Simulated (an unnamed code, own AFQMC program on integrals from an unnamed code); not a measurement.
# BCN (triplet): AFQMC on the coupled-cluster ladder at angle B1–C2–N3 = 139.5°, cc-pVDZ, part 2 of 2

unnamed code, Gaussian basis, and an in-house AFQMC program on its integrals; all values are calculated; cc-pVDZ, frozen cores. Earlier steps stand in the parts before.

### 8 CCSD(T) on UHF

in.yaml

```yaml
crystal:
  periodic: [false, false, false]
  atoms:
    - {symbol: B, position_ang: [0.200885, 0.000000, 1.378615]}
    - {symbol: C, position_ang: [-0.301262, 0.000000, 0.017487]}
    - {symbol: N, position_ang: [0.103280, 0.000000, -1.079071]}
basis:
  gaussian: {orbitals: cc-pVDZ}
magnetization: {spin_polarized: true, initial_magnetization: 2}
correlation: {method: ccsd_t, electrons: outside_noble_gas, hamiltonian_folder: ham}
```

The run is started by

```console
dft run in.yaml --threads 1 --pin off --events-out ev --progress --plain --max-ram 1382MiB
```

The program printed:

```text
Functional definition: HF
  name "HF"
  cite "Fock, Z. Phys. 61, 126 (1930) doi:10.1007/BF01340294"
  parent pbe
  exchange = exact_x
  correlation = 0
404 factors; integrals over basis functions are off by at most 7.7e-4 eV
mean field evaluation 1: about -3174.7109 eV, gradient 2.2e1 eV
mean field evaluation 2: about -3174.7144 eV, gradient 2.2e1 eV
mean field evaluation 4: about -3179.2345 eV, gradient 5.1e0 eV
mean field evaluation 8: about -3179.9648 eV, gradient 3.0e-1 eV
mean field evaluation 16: about -3179.9940 eV, gradient 2.7e-2 eV
mean field evaluation 32: about -3174.7145 eV, gradient 2.2e1 eV
mean field evaluation 64: about -3179.7304 eV, gradient 6.2e-5 eV
mean field evaluation 96: about -3179.7304 eV, gradient 3.2e-2 eV
mean field evaluation 128: about -3179.7304 eV, gradient 3.2e-4 eV
mean field evaluation 160: about -3175.3689 eV, gradient 3.8e-1 eV
mean field evaluation 192: about -3175.8613 eV, gradient 7.1e-1 eV
mean field evaluation 224: about -3179.7116 eV, gradient 2.9e-1 eV
mean field evaluation 256: about -3175.3883 eV, gradient 9.4e-3 eV
mean field evaluation 288: about -3175.3732 eV, gradient 2.4e0 eV
mean field evaluation 320: about -3175.0354 eV, gradient 5.8e-2 eV
mean field evaluation 352: about -3174.7884 eV, gradient 6.7e-2 eV
mean field evaluation 384: about -3174.5471 eV, gradient 8.0e-4 eV
mean field evaluation 416: about -3174.0541 eV, gradient 1.5e-3 eV
mean field evaluation 448: about -3176.0127 eV, gradient 6.3e-1 eV
mean field evaluation 480: about -3175.1502 eV, gradient 3.4e0 eV
mean field evaluation 512: about -3173.4838 eV, gradient 2.5e-1 eV
mean field -3179.99404511 eV, -116.8626256804 hartree, gradient 6.4e-6 eV, S^2 2.209766; 9 other end points of the search recorded, 0 dependent functions left out
determinant -3179.99404511 eV, -116.8626256804 hartree, with singles and doubles -3188.54190418 eV, -117.1767537073 hartree
determinant -3179.73040022 eV, -116.8529369095 hartree, with singles and doubles -3188.24716213 eV, -117.1659221368 hartree
determinant -3179.99404511 eV, -116.8626256804 hartree, with singles and doubles -3188.54475357 eV, -117.1768584204 hartree
determinant -3179.73040022 eV, -116.8529369095 hartree, with singles and doubles -3188.25199081 eV, -117.1660995873 hartree
3 core orbitals not correlated: weight in the atoms' cores, before any rotation towards them, 1.000 or more for the frozen orbitals, at most 0.000 for the correlated occupied ones
reference -3179.99404511 eV, -116.8626256804 hartree; 7, 5 occupied and 32, 34 virtual orbitals, 404 factors
second order -7.72096109 eV of doubles, -0.00000000 eV of singles
cycle   1  -8.55071023 eV  change   -1.8e-6 eV  update   1.9e-6
perturbative correction -0.39329867 eV, -0.0144534596 hartree
Total energy: -3188.93805402 eV, -117.1913119452 hartree
```

Run time: 1.8 s. Hardware: 1 thread of AMD EPYC 9R45 (Zen 5), shared host.

From the report: ⟨S²⟩ of the determinant 2.210 (pure triplet: 2.00); correlation -8.9440 eV; T1 0.050; largest double amplitude 0.07.

This run also writes the integrals to the folder ham.

### 9 CCSDT(Q) on UHF

Changes to in.yaml since step 8:

```diff
@@ -9,2 +9,2 @@
 magnetization: {spin_polarized: true, initial_magnetization: 2}
-correlation: {method: ccsd_t, electrons: outside_noble_gas, hamiltonian_folder: ham}
+correlation: {method: ccsdt_q, electrons: outside_noble_gas}
```

Launched as before.

The program printed:

```text
Functional definition: HF
  name "HF"
  cite "Fock, Z. Phys. 61, 126 (1930) doi:10.1007/BF01340294"
  parent pbe
  exchange = exact_x
  correlation = 0
771 factors; integrals over basis functions are off by at most 1.4e-7 eV
mean field evaluation 1: about -3174.7109 eV, gradient 2.2e1 eV
mean field evaluation 2: about -3174.7144 eV, gradient 2.2e1 eV
mean field evaluation 4: about -3179.2346 eV, gradient 5.1e0 eV
mean field evaluation 8: about -3179.9649 eV, gradient 3.0e-1 eV
mean field evaluation 16: about -3179.9940 eV, gradient 2.7e-2 eV
mean field evaluation 32: about -3174.7145 eV, gradient 2.2e1 eV
mean field evaluation 64: about -3179.7304 eV, gradient 3.2e-2 eV
mean field evaluation 96: about -3179.7319 eV, gradient 2.2e-2 eV
mean field evaluation 128: about -3179.7304 eV, gradient 7.4e-4 eV
mean field evaluation 160: about -3175.3502 eV, gradient 5.7e-1 eV
mean field evaluation 192: about -3175.8225 eV, gradient 7.1e-1 eV
mean field evaluation 224: about -3179.7038 eV, gradient 3.5e-1 eV
mean field evaluation 256: about -3175.3883 eV, gradient 2.2e-2 eV
mean field evaluation 288: about -3175.1645 eV, gradient 2.9e0 eV
mean field evaluation 320: about -3175.0347 eV, gradient 8.3e-2 eV
mean field evaluation 352: about -3174.7905 eV, gradient 1.7e-1 eV
mean field evaluation 384: about -3174.5472 eV, gradient 1.5e-3 eV
mean field evaluation 416: about -3174.0542 eV, gradient 5.4e-3 eV
mean field evaluation 448: about -3175.9576 eV, gradient 1.2e0 eV
mean field evaluation 480: about -3174.4718 eV, gradient 8.8e0 eV
mean field evaluation 512: about -3173.4774 eV, gradient 4.1e-1 eV
mean field -3179.99408049 eV, -116.8626269804 hartree, gradient 6.4e-6 eV, S^2 2.209764; 9 other end points of the search recorded, 0 dependent functions left out
determinant -3179.99408049 eV, -116.8626269804 hartree, with singles and doubles -3188.54193450 eV, -117.1767548216 hartree
determinant -3179.73043599 eV, -116.8529382240 hartree, with singles and doubles -3188.24719272 eV, -117.1659232608 hartree
determinant -3179.99408049 eV, -116.8626269804 hartree, with singles and doubles -3188.54478319 eV, -117.1768595091 hartree
determinant -3179.73043599 eV, -116.8529382240 hartree, with singles and doubles -3188.25202080 eV, -117.1661006896 hartree
3 core orbitals not correlated: weight in the atoms' cores, before any rotation towards them, 1.000 or more for the frozen orbitals, at most 0.000 for the correlated occupied ones
reference -3179.99408049 eV, -116.8626269804 hartree; 7, 5 occupied and 32, 34 virtual orbitals, 771 factors
second order -7.72096783 eV of doubles, -0.00000000 eV of singles
cycle   1  -7.87693580 eV  change   -1.6e-1 eV  update   1.2e-1
cycle   2  -8.48460460 eV  change   -6.1e-1 eV  update   6.1e-2
cycle   3  -8.98782743 eV  change   -5.0e-1 eV  update   4.5e-2
cycle   4  -8.98403297 eV  change    3.8e-3 eV  update   2.2e-2
cycle   5  -8.95709410 eV  change    2.7e-2 eV  update   1.4e-2
cycle   6  -8.97505428 eV  change   -1.8e-2 eV  update   5.0e-3
cycle   7  -8.98270248 eV  change   -7.6e-3 eV  update   3.1e-3
cycle   8  -8.97879383 eV  change    3.9e-3 eV  update   1.6e-3
cycle   9  -8.97785364 eV  change    9.4e-4 eV  update   9.7e-4
cycle  10  -8.98003798 eV  change   -2.2e-3 eV  update   5.5e-4
cycle  11  -8.97925622 eV  change    7.8e-4 eV  update   3.2e-4
cycle  12  -8.97955947 eV  change   -3.0e-4 eV  update   1.8e-4
cycle  13  -8.97958410 eV  change   -2.5e-5 eV  update   9.0e-5
cycle  14  -8.97948624 eV  change    9.8e-5 eV  update   5.0e-5
cycle  15  -8.97945289 eV  change    3.3e-5 eV  update   3.2e-5
cycle  16  -8.97949530 eV  change   -4.2e-5 eV  update   1.8e-5
cycle  17  -8.97951683 eV  change   -2.2e-5 eV  update   1.2e-5
cycle  18  -8.97952808 eV  change   -1.1e-5 eV  update   7.1e-6
cycle  19  -8.97953711 eV  change   -9.0e-6 eV  update   4.1e-6
cycle  20  -8.97953897 eV  change   -1.9e-6 eV  update   2.5e-6
cycle  21  -8.97953614 eV  change    2.8e-6 eV  update   1.5e-6
cycle  22  -8.97953485 eV  change    1.3e-6 eV  update   9.8e-7
cycle  23  -8.97953452 eV  change    3.3e-7 eV  update   5.7e-7
perturbative correction -0.04927650 eV, -0.0018108779 hartree
Total energy: -3189.02289150 eV, -117.1944296655 hartree
```

Run time: 15 s. Hardware: 1 thread of AMD EPYC 9R45 (Zen 5), shared host; peak memory 0.42 GiB.

From the report: ⟨S²⟩ of the determinant 2.210 (pure triplet: 2.00); correlation -9.0288 eV; T1 0.053; largest double amplitude 0.08.

### 10 Phaseless AFQMC, CISD trial on UHF

It reads the integrals that the CCSD(T) run on this determinant wrote.

The run is started by

```console
afqmc ham --method phaseless --trial cisd --walkers 60 --populations 1 --least-time 40 --time-step 0.005 --steps-per-block 50 --equilibration-blocks 28 --max-blocks 300 --target-error 0.00042 --factor-cut 1e-05 --start spin_pure --seed 164 --release-times 0.24,0.51,0.99,1.62,2.4 --release-step 0.03 --release-every 4 --taylor-order 6
```

The program printed:

```text
orbitals 39  electrons 7 5  factors 303 of 404
reference energy -116.86262568 Eh
CCSD correlation -0.31423277 Eh in 15 cycles, weight of the determinant in the CISD state 0.8197
energy of the start -117.160137 Eh
 block  time / (1/Eh)  mean weight  energy / Eh
     1     0.250  0.9996  -117.164821
     2     0.500  0.9990  -117.172629
     3     0.750  1.0002  -117.177881
     4     1.000  1.0019  -117.182291
     5     1.250  1.0008  -117.193475
     6     1.500  0.9996  -117.187849
     7     1.750  0.9984  -117.201141
     8     2.000  1.0003  -117.190321
     9     2.250  1.0011  -117.195217
    10     2.500  0.9985  -117.179753
    17     4.250  1.0017  -117.199871
    25     6.250  0.9998  -117.185509
    33     8.250  0.9987  -117.213549
    41    10.250  0.9974  -117.214093
    49    12.250  0.9965  -117.184031
    57    14.250  1.0002  -117.195209
    65    16.250  0.9997  -117.187397
    73    18.250  1.0029  -117.202040
    81    20.250  0.9998  -117.186704
    89    22.250  0.9987  -117.188307
    97    24.250  0.9991  -117.194251
   105    26.250  0.9986  -117.179990
   113    28.250  0.9975  -117.181522
   121    30.250  0.9970  -117.193104
   129    32.250  1.0015  -117.204518
   137    34.250  1.0018  -117.195557
   145    36.250  1.0008  -117.189518
   153    38.250  1.0005  -117.188265
   161    40.250  0.9988  -117.189122
   169    42.250  1.0003  -117.192464
   177    44.250  0.9973  -117.182351
   185    46.250  1.0007  -117.202579
   193    48.250  0.9974  -117.186448
   201    50.250  0.9996  -117.192967
   209    52.250  0.9982  -117.194790
   217    54.250  1.0036  -117.191533
   225    56.250  1.0010  -117.182033
   233    58.250  0.9989  -117.196064
   241    60.250  0.9975  -117.180130
   249    62.250  1.0017  -117.194657
   257    64.250  0.9996  -117.188641
   265    66.250  1.0010  -117.179664
   273    68.250  1.0011  -117.213679
   281    70.250  1.0032  -117.181469
   289    72.250  1.0002  -117.204176
   297    74.250  1.0011  -117.191784
   305    76.250  0.9985  -117.182001
   313    78.250  1.0005  -117.183762
   321    80.250  0.9983  -117.192176
blocks merged  error / Eh  count
     1  0.000555  300
     2  0.000649  150
     4  0.000706  75
     8  0.000758  37
    16  0.000852  18
    32  0.000754  9
released: time / (1/Eh)  energy / Eh  error  mean overlap
  0.24  -117.193859  0.001031  1.0058
  0.51  -117.193304  0.000817  1.0095
  0.99  -117.193546  0.000841  1.0198
  1.62  -117.195979  0.001312  1.0107
  2.40  -117.196165  0.001641  0.9751
energy -117.192681 +/- 0.000852 Eh
```

Energy -3188.9753 ± 0.0232 eV. Caveats: constraint bias not in the error; error above the target.

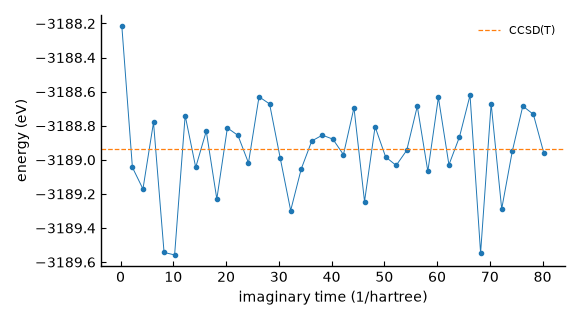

Block energies along the walk.

### 11 All levels side by side

On the UHF determinant, counted from CCSDT(Q) (a yardstick, not exact):

| level | energy (eV) | from CCSDT(Q) (kcal/mol) | statistical error (kcal/mol) |
| --- | --- | --- | --- |
| HF | -3179.9940 | +208.21 |  |
| MP2 | -3187.7150 | +30.16 |  |
| CCSD | -3188.5448 | +11.03 |  |
| CCSD(T) | -3188.9381 | +1.96 |  |
| CCSDT(Q) | -3189.0229 | 0.00 |  |
| Phaseless AFQMC, CISD trial, step 0.005, 60 walkers | -3188.9753 | +1.10 | 0.53 |

The functionals' totals stand on their own zeros and serve differences with other points: PBE -3193.665 eV; r2SCAN -3196.073 eV; PBE0 -3193.771 eV; B3LYP -3197.752 eV; wB97M-V -3196.606 eV; B2PLYP -3194.595 eV.

### 12 What came out

This closing draws on all 2 parts.

| quantity | value |
| --- | --- |
| CCSD(T) on UHF from CCSDT(Q) | +1.96 kcal/mol |
| Phaseless AFQMC, CISD trial on UHF from CCSDT(Q) | +1.10 ± 0.53 kcal/mol |

In words: On UHF the phaseless walk with the CISD trial lies +1.10 kcal/mol from CCSDT(Q), within three error bars. Error bars are statistical and leave out the constraint, the time step and what remains of the start.
